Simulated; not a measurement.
# The cluster MgCl2+ (doublet): one molecule under many settings

Aim: run the cluster MgCl2+ (doublet) under a spread of inputs, and see what each costs and gives.

The runs use an electronic-structure code, Gaussian basis; the settings change from run to run.

## Step 1: The relaxed structure

The geometry comes from an earlier relaxation with r2SCAN-D4 in a triple-zeta def2 set; it is a stationary point.

3 atoms, charge 1, spin multiplicity 2.

Atoms are counted from 1 here; the program's logs count them from 0.

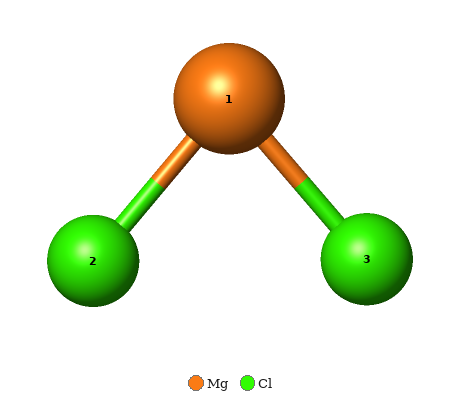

The structure; magnesium orange, chlorine green; atoms are numbered from 1 in the order of the file.

Coordinates:

```xyz
3

Mg   -1.0587    0.4039    0.0113
Cl    0.0158   -1.5462   -0.0723
Cl    1.0430    1.1422    0.0611
```

## Step 2: revPBE0/pcseg-2

Options: D4 dispersion.

The input, in.yaml:

```yaml
crystal:
  periodic: [false, false, false]
  atoms:
    - {symbol: Mg, position_ang: [-1.058719, 0.403932, 0.011273]}
    - {symbol: Cl, position_ang: [0.015754, -1.546182, -0.072331]}
    - {symbol: Cl, position_ang: [1.042966, 1.142250, 0.061058]}
basis:
  gaussian: {orbitals: pcseg-2}
total_charge: 1
magnetization: {spin_polarized: true, initial_magnetization: 1}
hamiltonian: {xc: {name: revPBE0}, dispersion: d4}
scf: {omitted_lower_state_checks: [starts]}
output: {forces: true}
```

Command:

```bash
dft run in.yaml --threads 4 --pin off --events-out ev --progress --plain --max-ram 3916MiB
```

Standard output:

```text
Functional definition: revPBE0
  name "revPBE0"
  cite "Zhang & Yang, Phys. Rev. Lett. 80, 890 (1998) doi:10.1103/PhysRevLett.80.890"
  cite "Adamo & Barone, J. Chem. Phys. 110, 6158 (1999) doi:10.1063/1.478522"
  cite "Perdew, Burke & Ernzerhof, Phys. Rev. Lett. 77, 3865 (1996) doi:10.1103/PhysRevLett.77.3865"
  parameter a = 0.25
  parameter kappa = 1.245
  parameter beta = 0.06672455060314922
  exchange = (1 - a)*pbe_x(kappa = kappa, mu = beta*pi^2/3) + a*exact_x
  correlation = pbe_c(beta = beta)
these checks for a lower state are left out or cut short: starts
607 factors; integrals over basis functions are off by at most 1.3e-3 eV
mean field evaluation 1: about -30475.7028 eV, gradient 2.4e1 eV
mean field evaluation 2: about -30476.0489 eV, gradient 2.4e1 eV
mean field evaluation 4: about -30478.8369 eV, gradient 7.9e-1 eV
mean field evaluation 8: about -30478.9214 eV, gradient 6.5e-2 eV
mean field evaluation 16: about -30478.9214 eV, gradient 2.1e-4 eV
mean field -30478.92141688 eV, -1120.0797027155 hartree, gradient 3.7e-5 eV, S^2 0.755375; 0 other end points of the search recorded, 0 dependent functions left out
the calculation of the forces begins
reference -30478.92145092 eV, -1120.0797039664 hartree; 23, 22 occupied and 64, 65 virtual orbitals, 607 factors
Total energy: -30479.07962965 eV, -1120.0855169274 hartree
Atom 0 at    -1.058719     0.403932     0.011273 Å, force    -0.076018     0.029325     0.000825 eV/Å
Atom 1 at     0.015754    -1.546182    -0.072331 Å, force     0.046633     0.007413     0.000684 eV/Å
Atom 2 at     1.042966     1.142250     0.061058 Å, force     0.029384    -0.036737    -0.001509 eV/Å
Dipole moment:    -1.656349     0.631980     0.017638 e Å
Checks for a lower state left out: starts
```

Wall time 1.1 s (4 threads of Arm Neoverse V2, shared host).

Largest force 0.081 eV/Å, ⟨S²⟩ 0.755.

## Step 3: BHLYP/cc-pVTZ-DK

Set apart from the defaults: D4 dispersion.

in.yaml, as its differences from that of step 2:

```diff
@@ -7,6 +7,6 @@
 basis:
-  gaussian: {orbitals: pcseg-2}
+  gaussian: {orbitals: cc-pVTZ-DK}
 total_charge: 1
 magnetization: {spin_polarized: true, initial_magnetization: 1}
-hamiltonian: {xc: {name: revPBE0}, dispersion: d4}
+hamiltonian: {xc: {name: BHLYP}, dispersion: d4}
 scf: {omitted_lower_state_checks: [starts]}
```

Same command.

Standard output, cut to the lines that bear on the results:

```text
Functional definition: BHLYP
  name "BHLYP"
  cite "Becke, J. Chem. Phys. 98, 1372 (1993) doi:10.1063/1.464304"
  cite "Becke, Phys. Rev. A 38, 3098 (1988) doi:10.1103/PhysRevA.38.3098"
  cite "Lee, Yang & Parr, Phys. Rev. B 37, 785 (1988) doi:10.1103/PhysRevB.37.785"
[...]
597 factors; integrals over basis functions are off by at most 1.2e-3 eV
[...]
mean field -30569.90306380 eV, -1123.4232165701 hartree, gradient 3.0e-5 eV, S^2 0.760015; 0 other end points of the search recorded, 0 dependent functions left out
[...]
reference -30569.90322374 eV, -1123.4232224479 hartree; 23, 22 occupied and 79, 80 virtual orbitals, 597 factors
Total energy: -30570.00171859 eV, -1123.4268420668 hartree
Relativity: scalar
Atom 0 at    -1.058719     0.403932     0.011273 Å, force     0.126824    -0.048109    -0.001337 eV/Å
Atom 1 at     0.015754    -1.546182    -0.072331 Å, force     0.001917     0.194609     0.009132 eV/Å
Atom 2 at     1.042966     1.142250     0.061058 Å, force    -0.128741    -0.146500    -0.007795 eV/Å
Dipole moment:    -1.628022     0.621192     0.017337 e Å
Checks for a lower state left out: starts
```

It took 1.6 s on 4 threads of Arm Neoverse V2, shared host.

Largest force 0.195 eV/Å, ⟨S²⟩ 0.760.

## Step 4: r2SCAN50/cc-pVTZ-DK

Set apart from the defaults: coordinates scaled by 1.05.

The input, in.yaml:

```yaml
crystal:
  periodic: [false, false, false]
  atoms:
    - {symbol: Mg, position_ang: [-1.111655, 0.424129, 0.011837]}
    - {symbol: Cl, position_ang: [0.016541, -1.623491, -0.075947]}
    - {symbol: Cl, position_ang: [1.095114, 1.199363, 0.064110]}
basis:
  gaussian: {orbitals: cc-pVTZ-DK}
total_charge: 1
magnetization: {spin_polarized: true, initial_magnetization: 1}
hamiltonian: {xc: {name: r2SCAN50}}
scf: {omitted_lower_state_checks: [starts]}
```

Launched as before.

Standard output, cut to the lines that bear on the results:

```text
Functional definition: r2SCAN50
  name "r2SCAN50"
  cite "Bursch, Neugebauer, Ehlert & Grimme, J. Chem. Phys. 156, 134105 (2022) doi:10.1063/5.0086040"
  cite "Furness, Kaplan, Ning, Perdew & Sun, J. Phys. Chem. Lett. 11, 8208 (2020) doi:10.1021/acs.jpclett.0c02405"
  cite "Furness, Kaplan, Ning, Perdew & Sun, J. Phys. Chem. Lett. 11, 9248 (2020) doi:10.1021/acs.jpclett.0c03077"
  parent r2scan
[...]
1006 factors; their error is unknown
[...]
mean field -30566.36467700 eV, -1123.2931832536 hartree, gradient 3.8e-5 eV, S^2 0.764868; 0 other end points of the search recorded, 0 dependent functions left out
reference -30566.36468453 eV, -1123.2931835304 hartree; 23, 22 occupied and 79, 80 virtual orbitals, 1006 factors
Total energy: -30566.36468453 eV, -1123.2931835304 hartree
Relativity: scalar
Checks for a lower state left out: starts
```

Wall time 3.8 s (4 threads of Arm Neoverse V2, shared host).

⟨S²⟩ 0.765.

## Step 5: r2SCANh/def2-SVP

Options: multiplicity 4, atoms shaken by 0.03 Å, D3(BJ) dispersion.

The input, in.yaml:

```yaml
crystal:
  periodic: [false, false, false]
  atoms:
    - {symbol: Mg, position_ang: [-1.107007, 0.415268, 0.027571]}
    - {symbol: Cl, position_ang: [0.007392, -1.522347, -0.030224]}
    - {symbol: Cl, position_ang: [1.028117, 1.163837, 0.013104]}
basis:
  gaussian: {orbitals: def2-SVP}
total_charge: 1
magnetization: {spin_polarized: true, initial_magnetization: 3}
hamiltonian: {xc: {name: r2SCANh}, dispersion: d3bj}
scf: {omitted_lower_state_checks: [starts]}
output: {forces: true}
```

The command is unchanged.

Standard output, cut to the lines that bear on the results:

```text
Warning: the engine holds no damping parameters fitted to this dispersion correction and functional, so the run takes those fitted to r2scanh beside the three-body term, which d3bj leaves out (hamiltonian.dispersion, under Limitations)
Functional definition: r2SCANh
  name "r2SCANh"
  cite "Bursch, Neugebauer, Ehlert & Grimme, J. Chem. Phys. 156, 134105 (2022) doi:10.1063/5.0086040"
  cite "Furness, Kaplan, Ning, Perdew & Sun, J. Phys. Chem. Lett. 11, 8208 (2020) doi:10.1021/acs.jpclett.0c02405"
  cite "Furness, Kaplan, Ning, Perdew & Sun, J. Phys. Chem. Lett. 11, 9248 (2020) doi:10.1021/acs.jpclett.0c03077"
  parent r2scan
[...]
470 factors; integrals over basis functions are off by at most 1.9e-4 eV
[...]
mean field -30466.34186972 eV, -1119.6174128841 hartree, gradient 3.8e-6 eV, S^2 3.757012; 0 other end points of the search recorded, 0 dependent functions left out
[...]
reference -30466.34188804 eV, -1119.6174135574 hartree; 24, 21 occupied and 30, 33 virtual orbitals, 470 factors
Total energy: -30466.36354982 eV, -1119.6182096130 hartree
Atom 0 at    -1.107007     0.415268     0.027571 Å, force    -4.065498     1.336022     0.087136 eV/Å
Atom 1 at     0.007392    -1.522347    -0.030224 Å, force     1.611551    -1.535139    -0.056240 eV/Å
Atom 2 at     1.028117     1.163837     0.013104 Å, force     2.453947     0.199117    -0.030896 eV/Å
Dipole moment:    -0.122131     0.141503     0.004805 e Å
Checks for a lower state left out: starts
```

It took 3.4 s on 4 threads of Arm Neoverse V2, shared host.

Largest force 4.280 eV/Å, ⟨S²⟩ 3.757.

## Step 6: All runs side by side

```
              level  charge  multiplicity  geometry  functions  energy (eV)   time
    revPBE0/pcseg-2       1             2   relaxed         87   -30479.080  1.1 s
   BHLYP/cc-pVTZ-DK       1             2   relaxed        102   -30570.002  1.6 s
r2SCAN50/cc-pVTZ-DK       1             2    scaled        102   -30566.365  3.8 s
   r2SCANh/def2-SVP       1             4    shaken         54   -30466.364  3.4 s
```

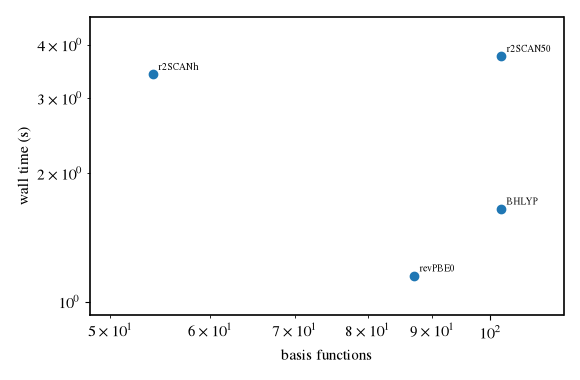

Wall time against the number of basis functions (shared host).

## Step 7: Outcome

```
                                         quantity                       value
                                             runs                           4
                                         quickest      revPBE0/pcseg-2, 1.1 s
                                          slowest  r2SCAN50/cc-pVTZ-DK, 3.8 s
spread of total energies, same state and geometry                     90.9 eV
```

In words: Run time spans a factor of 3, from revPBE0/pcseg-2 to r2SCAN50/cc-pVTZ-DK. The jobs differ in tasks and options as well as level. Total energies at one charge and spin differ by 91 eV between levels, so only differences within one level mean anything. Some of these runs are scalar-relativistic and others not, which shifts the totals of all-electron atoms past neon by eV; core potentials, where a basis has them, take the core out of the total altogether. At the r2SCAN-D4/def2-TZVP geometry and in the same state, runs without warnings or point charges leave forces up to 0.20 eV/Å (BHLYP/cc-pVTZ-DK).
